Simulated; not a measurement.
## A point defect in LaGaO3: an electron-density study

Supercell: a = 7.83 Å, b = 7.83 Å, c = 7.83 Å, α = 90.00°, β = 90.00°, γ = 90.00°.

The calculation used an electronic-structure code, DFT PBE, scalar-relativistic, plane waves, PAW.

Core electrons are frozen (PAW), so the maps are meaningful between the atoms, not at the nuclei.

### 1. The defect

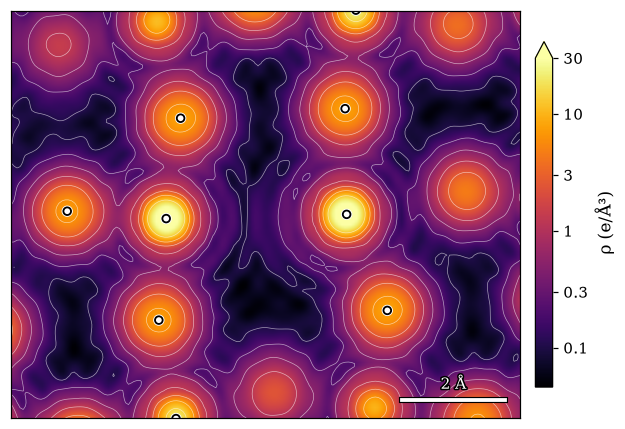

A point defect in LaGaO3, in a 40-site supercell (relaxed): valence pseudo-density, on a plane through the defect site (centre) and two of its neighbours; periodic copies of the defect may show near the edges. Circles mark nuclei.

Host space group Pm-3m; k mesh 2×2×2, Gaussian smearing of 0.05 eV; spin-polarised. The whole host distorts in the relaxation (its database cell isn't a minimum at this level), so more than the defect changes. The host cell comes from a database of computed structures, not from a measurement. Periodic copies of the defect are only 7.8 Å apart, so its states may overlap. The defect started at one place with small seeded moments; other sites and spin states weren't tried.

Which defect is it: an oxygen vacancy, interstitial Li or a lanthanum vacancy?

Answer. An oxygen vacancy: the site holds no atom, and the density that its bonds or shells gave is missing. Counted by group (filled d shells left out), the cell holds 6 valence electrons fewer than the perfect one, and no moment.

### 2. States near the Fermi level

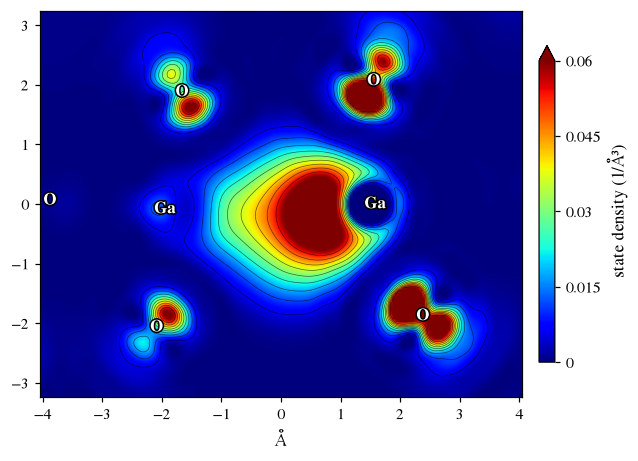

An oxygen vacancy in LaGaO3 (40-site supercell, relaxed). Density of the Kohn–Sham states between −1.39 and −0.96 eV from the Fermi level (set midway between the highest filled and lowest empty level), scaled to one electron: a map on a plane through the defect site (centre) and two of its neighbours; periodic copies of the defect may show near the edges.

Describe this state.

Answer. The summed density of these states has much of its density in the empty site itself. Atomic cells share that density out among the neighbours: about 25 % lies on the one atoms within 1.9 Å of the site, out of 39. The largest shares are on one Ga atom 1.6 Å from the site (25 %), one La atom 2.9 Å from the site (10 %), one La atom 2.7 Å from the site (under 10 %) and one Ga atom 1.9 Å from the site (under 10 %).
- Projected on a minimal set of atomic orbitals, a measure other than the cells, its character is O 2p (35 %), Ga 4p (20 %) and La 5d (15 %).
- The window holds 2 spin-orbitals, filled.
- The perfect supercell's gap on this k mesh is 3.4 eV (semilocal functionals narrow gaps, and a coarse mesh can miss the band edges).

### 3. Changing the charge

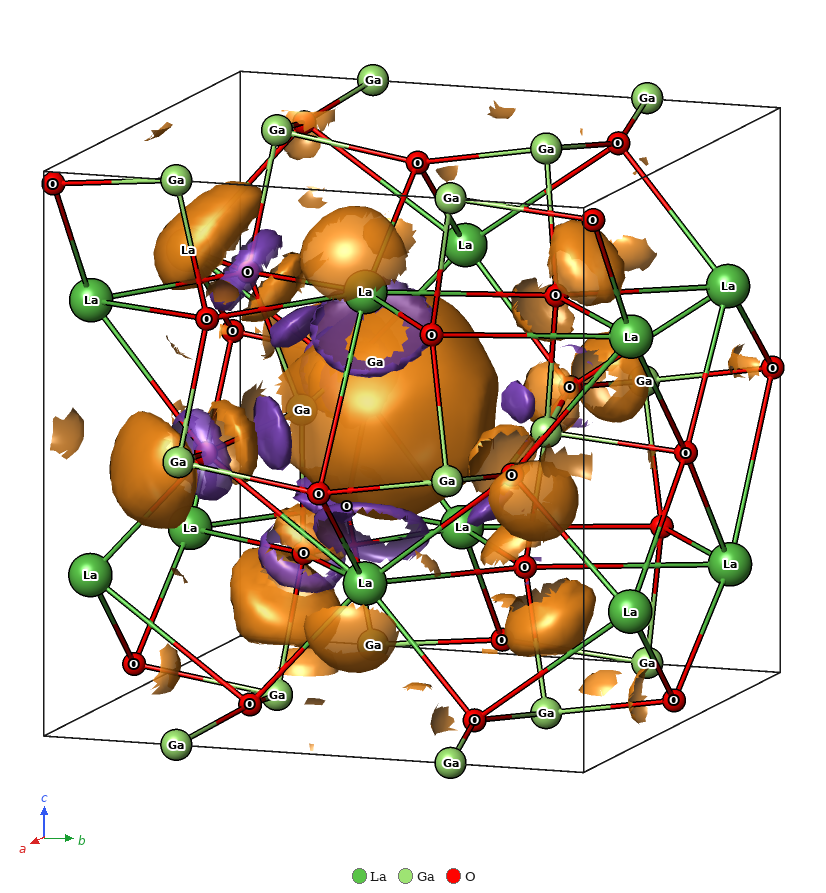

An oxygen vacancy in LaGaO3 (40-site supercell, charge +1 at the neutral defect's positions). Change of density from the neutral defect, for each electron removed, positive where density is lost: orange surfaces at +0.006 and purple ones at −0.006 1/Å³, in the supercell (defect at the centre) seen slightly off an axis (the regions close to the nuclei are left out). Cores are masked to 1.0 Å (La), 0.8 Å (Ga) and 0.6 Å (O).

Host space group Pm-3m; k mesh 2×2×2, Gaussian smearing of 0.05 eV; spin-polarised; the charge is compensated by a uniform background, with no correction for the cell's size. The whole host distorts in the relaxation (its database cell isn't a minimum at this level), so more than the defect changes. The host cell comes from a database of computed structures, not from a measurement. Periodic copies of the defect are only 7.8 Å apart, so its states may overlap. The defect started at one place with small seeded moments; other sites and spin states weren't tried.

Where does the charge come from or go?

Answer. The map is the change of the whole density, so it holds the host's screening as well as the carrier: about 25 % of it stands above the even share that like atoms far from the site hold, and about 15 % lies on the one atoms within 1.9 Å of the site, out of 39. The largest shares are on one Ga atom 1.6 Å from the site (15 %) and one La atom 2.9 Å from the site (under 10 %).
- Shares are sums over atomic cells sized by the Bader volumes.
- The moment goes from 0.0 to 1.0 μB.
- The moment changes by about one μB, so the electron removed is of one spin; this alone doesn't say whether it belongs to the defect or to a host band.

Run times: 2.4 min (neutral defect), 8.1 s (perfect supercell), 2.5 min (state densities) and 2.4 min (charged defect), on 4 threads of Intel(R) Xeon(R) Platinum 8375C CPU @ 2.90GHz (Ice Lake), on a shared host.
